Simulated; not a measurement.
# Energy of Nb2O5 along a shift of atoms along one path

System: Nb2O5 (Cm, 7 atoms in the cell).
Method: DFT PBEsol, scalar-relativistic, plane waves, PAW, PAW set soft_1, no spin polarisation.

The 9 runs differ only in the geometry, by a shift of atoms along one path in a fixed cell. The shift s is measured from run 5: Nb2 moves along the Cartesian direction (−0.03, 0.00, 1.00), and Nb1, O3, O4, O6 and O7 with it in fixed proportion. The structure derives from a Materials Project entry.

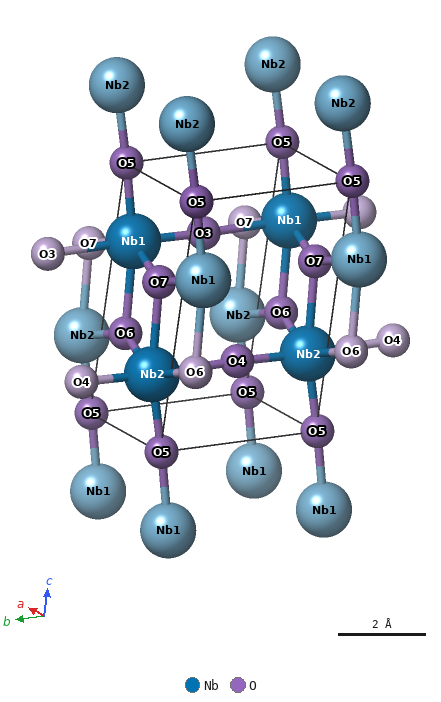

Figure 1. The structure of run 5 (ball-and-stick view of the reduced cell, seen at an oblique angle; neighbours outside the cell are drawn fainter; atoms are numbered from 1 in the order of the input). An atom can appear more than once, as a periodic image.

**Input of run 5**
```yaml
crystal:
  lattice:
    - [6.433382535, -1.9103346025, 0.0101269522]
    - [6.433382535, 1.9103346025, 0.0101269522]
    - [-0.0519317653, 0.0, 3.9596456149]
  atoms:
    - { symbol: Nb, position: [0.8531789705, 0.8531789705, 0.9481551898] }
    - { symbol: Nb, position: [0.1465668283, 0.1465668283, 0.0527059223] }
    - { symbol: O, position: [0.8508652662, 0.8508652662, 0.4958328875] }
    - { symbol: O, position: [0.149900488, 0.149900488, 0.5042367048] }
    - { symbol: O, position: [0.0003711438, 0.0003711438, -0.0093023416] }
    - { symbol: O, position: [0.6845347812, 0.6845347812, -0.0019672378] }
    - { symbol: O, position: [0.3158044696, 0.3158044696, 1.0061994992] }
basis:
  ecutwfc: 520.0
kpoints:
  mp_grid: { grid: [8, 8, 8] }
hamiltonian:
  xc: pbesol
  pseudopotentials: { kind: paw, paw: { folder: soft_1 } }
scf:
  occupations: { method: gaussian, width: 0.05 }
output:
  forces: true
  stress: true
  eigenvalues: true
```

Command:
```bash
dft run input.yaml --threads 4 --pin off --max-ram 8192MiB --backend cpu --events-out ev --progress --plain --runs-dir out
```

Run 4 differs from it as follows:
```diff
-    - { symbol: Nb, position: [0.8531789705, 0.8531789705, 0.9481551898] }
-    - { symbol: Nb, position: [0.1465668283, 0.1465668283, 0.0527059223] }
-    - { symbol: O, position: [0.8508652662, 0.8508652662, 0.4958328875] }
-    - { symbol: O, position: [0.149900488, 0.149900488, 0.5042367048] }
+    - { symbol: Nb, position: [0.8531150961, 0.8531150961, 0.958756862] }
+    - { symbol: Nb, position: [0.1466307027, 0.1466307027, 0.0421042502] }
+    - { symbol: O, position: [0.8501856706, 0.8501856706, 0.504870466] }
+    - { symbol: O, position: [0.1505800836, 0.1505800836, 0.4951991263] }
-    - { symbol: O, position: [0.6845347812, 0.6845347812, -0.0019672378] }
-    - { symbol: O, position: [0.3158044696, 0.3158044696, 1.0061994992] }
+    - { symbol: O, position: [0.6840727923, 0.6840727923, -0.0098429213] }
+    - { symbol: O, position: [0.3162664585, 0.3162664585, 1.0140751827] }
```

**Results, with one run withheld**

| run | shift s of Nb2 (Å) | free energy per atom, from the lowest run given (meV) | pressure (GPa) | gap on the mesh (eV) | force along the path (eV/Å) |
| --- | --- | --- | --- | --- | --- |
| 1 | −0.1680 | 31.75 | 0.07 | 2.08 | 1.990 |
| 2 | −0.1260 | 20.85 | 0.24 | 2.11 | 1.642 |
| 3 | −0.0840 | 12.07 | 0.31 | 2.13 | 1.281 |
| 4 | −0.0420 | ? | ? | ? | ? |
| 5 | 0.0000 | 1.42 | 0.17 | 2.17 | 0.469 |
| 6 | 0.0420 | 0.00 | −0.04 | 2.19 | −0.005 |
| 7 | 0.0840 | 1.59 | −0.32 | 2.19 | −0.536 |
| 8 | 0.1260 | 6.55 | −0.68 | 2.20 | −1.129 |
| 9 | 0.1680 | 15.27 | −1.09 | 2.19 | −1.788 |

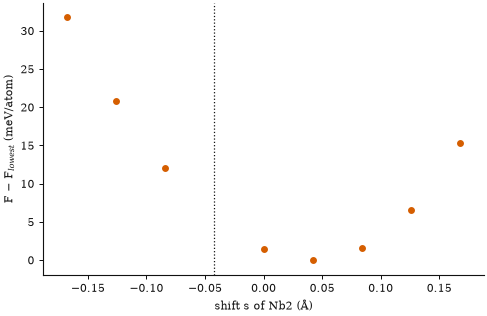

Figure 2. Free energy per atom of the runs given; the dotted line marks run 4.

Estimate the energy of run 4 from the others.

A cubic polynomial in the coordinate, fitted to the 8 runs given, misses them by at most 0.09 meV per atom. With x = s − 0.0052, it reads F = 1.0082 − 58.436 x + 793.62 x² + 623.07 x³ (meV per atom). At run 4 it gives 5.47 meV per atom, and the run itself gives 5.53. The slope of the fit gives a force −dF/ds of 0.904 eV/Å along the path (summed over the atoms that move), and the printed forces give 0.894 eV/Å. The fit has its minimum at s = 0.0405 Å. The gap on the mesh lies between 2.08 eV (run 1) and 2.20 eV (run 8); run 4 has 2.15 eV. These are gaps of this functional on this mesh, which can miss the band edges; they aren't the measured gap.

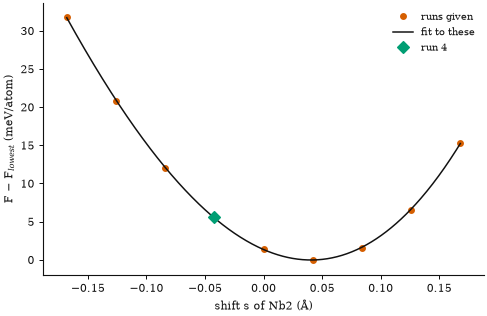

Figure 3. The fit and the withheld run.

**Output, shortened to warnings, some set-up lines, iterations and results (run 4)**
```
Warning: [file] the record states the generating functional pbe (its physics header spells it `PBE`), which answers neither for hamiltonian.xc's functional nor for the pbesol family's — results may be inconsistent (PPs are generated against a specific XC)
Warning: [file] the record states the generating functional pbe (its physics header spells it `PBE`), which answers neither for hamiltonian.xc's functional nor for the pbesol family's — results may be inconsistent (PPs are generated against a specific XC)
Basis set: ecut = 520 eV, 2627 PW (Γ), exchange–correlation on 100×100×60 points (8 copies of the dense FFT grid, shifted against one another)
Symmetry: 2 space group operations
k-points: 150 of 512 (time reversal used)
Initial density: superposition of atomic densities (chi_scale 0.1, normalization cell, long waves kept (reshape's long-wave potential 0.03 eV rms))
[...]
SCF iter   1: F=—  HF=-11802.766364 eV  |F-HF|=—  |Δ(HF+E_count)|=         —  Δρ=8.91e-2  dr2=7.83e0  ethr=3.10e-3  ⟨swp⟩=6.0  Hψ=21298  notcnv=0  defer=1
SCF iter   2: F=—  HF=-11801.409591 eV  |F-HF|=—  |Δ(HF+E_count)|=    1.36e0  Δρ=4.76e-2  dr2=1.03e0  ethr=3.10e-3  ⟨swp⟩=3.0  Hψ=10839  notcnv=0  defer=182
SCF iter   3: F=—  HF=-11801.277171 eV  |F-HF|=—  |Δ(HF+E_count)|=   1.32e-1  Δρ=2.18e-2  dr2=3.08e-1  ethr=1.84e-3  ⟨swp⟩=2.0  Hψ=8123  notcnv=0  defer=32
SCF iter   4: F=—  HF=-11801.276648 eV  |F-HF|=—  |Δ(HF+E_count)|=   5.23e-4  Δρ=1.31e-2  dr2=1.42e-1  ethr=5.50e-4  ⟨swp⟩=2.6  Hψ=8891  notcnv=0  defer=225
SCF iter   5: F=—  HF=-11801.258857 eV  |F-HF|=—  |Δ(HF+E_count)|=   1.78e-2  Δρ=2.54e-3  dr2=1.18e-2  ethr=2.53e-4  ⟨swp⟩=2.0  Hψ=7792  notcnv=0  defer=75
SCF iter   6: F=—  HF=-11801.265330 eV  |F-HF|=—  |Δ(HF+E_count)|=   6.47e-3  Δρ=1.31e-3  dr2=2.12e-3  ethr=2.12e-5  ⟨swp⟩=2.1  Hψ=7197  notcnv=0  defer=75
SCF iter   7: F=—  HF=-11801.266673 eV  |F-HF|=—  |Δ(HF+E_count)|=   1.34e-3  Δρ=7.17e-4  dr2=5.91e-4  ethr=3.79e-6  ⟨swp⟩=2.0  Hψ=7667  notcnv=0  defer=75
SCF iter   8: F=—  HF=-11801.267005 eV  |F-HF|=—  |Δ(HF+E_count)|=   3.32e-4  Δρ=2.57e-4  dr2=6.80e-5  ethr=1.06e-6  ⟨swp⟩=2.0  Hψ=7390  notcnv=0  defer=75
SCF iter   9: F=—  HF=-11801.267200 eV  |F-HF|=—  |Δ(HF+E_count)|=   1.95e-4  Δρ=8.36e-5  dr2=8.86e-6  ethr=1.21e-7  ⟨swp⟩=2.0  Hψ=7504  notcnv=0  defer=75
SCF iter  10: F=—  HF=-11801.267231 eV  |F-HF|=—  |Δ(HF+E_count)|=   3.06e-5  Δρ=6.38e-5  dr2=3.62e-6  ethr=1.58e-8  ⟨swp⟩=2.1  Hψ=7655  notcnv=0  defer=75
SCF iter  11: F=—  HF=-11801.267231 eV  |F-HF|=—  |Δ(HF+E_count)|=   3.03e-7  Δρ=1.27e-5  dr2=1.61e-7  ethr=6.47e-9  ⟨swp⟩=2.0  Hψ=7435  notcnv=0  defer=75
SCF iter  12: F=-11801.267232 eV  HF=-11801.267232 eV  |F-HF|=5.55e-9  |Δ(HF+E_count)|=   6.25e-7  Δρ=7.19e-6  dr2=4.34e-8  ethr=1.79e-10  ⟨swp⟩=7.9  Hψ=19785  notcnv=0
SCF 1 converged in 12 iterations: F = -11801.267232 eV  dr2 = 4.34e-8
SCF converged after 12 iterations
Free energy (F): -11801.267232 eV
Harris-Foulkes:  -11801.267232 eV  (|F-HF|=5.55e-9)
Internal energy: -11801.267232 eV  (E = F + TS)
E sigma→0 (E₀):  -11801.267232 eV
Fermi energy:    7.440013 eV
--- Per-component energies (eV) ---
  E_band       = -482.865291
  E_kinetic    = 1583.639054
  E_local      = -4627.744459  (includes V_loc(G=0)·N_el)
  E_nonlocal   = 445.996565
  E_hartree    = 1708.004303
  E_xc         = -681.067965
  E_vxc        = -851.183707  (∫ρ·V_xc dr)
  E_paw        = -6833.919802  (= ΣΔE_a)
  E_vpaw       = -449.583030  (= ΣTr[D̂ρ^β])
  E_aug_tail   = 0.001071  (compensation charges beyond the density's cutoff)
  E_ewald      = -3396.729858
  E_core_change = 0.553859  (= ΣΔE_core)
  E_smearing   = -0.000000  (= −TS)
  E_closure    = 0.000000  (closes the sum)
  Σ components = -11801.267232   (vs F -11801.267232, Δ=0.00e0)
--- Forces (eV/Å), atoms counted from 1 ---
  atom   1  Nb     0.09923562    -0.00000000    -0.35643517
  atom   2  Nb    -0.00380871     0.00000000     0.28350668
  atom   3  O     -0.01332169    -0.00000000    -0.09749019
  atom   4  O     -0.04868372     0.00000000     0.08694128
  atom   5  O     -0.04532864     0.00000000     0.17509666
  atom   6  O      0.02636114    -0.00000000     0.00862315
  atom   7  O     -0.01446121    -0.00000000    -0.10019484
  max |Σ_I F_I| component: 4.76e-5 eV/Å
--- Stress (GPa, compression-positive) ---
        2.118876       0.000000       0.047201
        0.000000       1.087929      -0.000000
        0.047201      -0.000000      -2.335850
  P = ⅓ Tr σ = 0.2903 GPa (2.903 kbar)
```

The program warns: the PAW datasets were made with another functional.

Cost: 9 timed runs behind this (PBEsol single point; inputs of 7 atoms) took 15 to 17 s of wall time each (median 15 s), on 4 threads of Arm Neoverse V2. The hosts were shared, so the times are rough. The program was a development build.
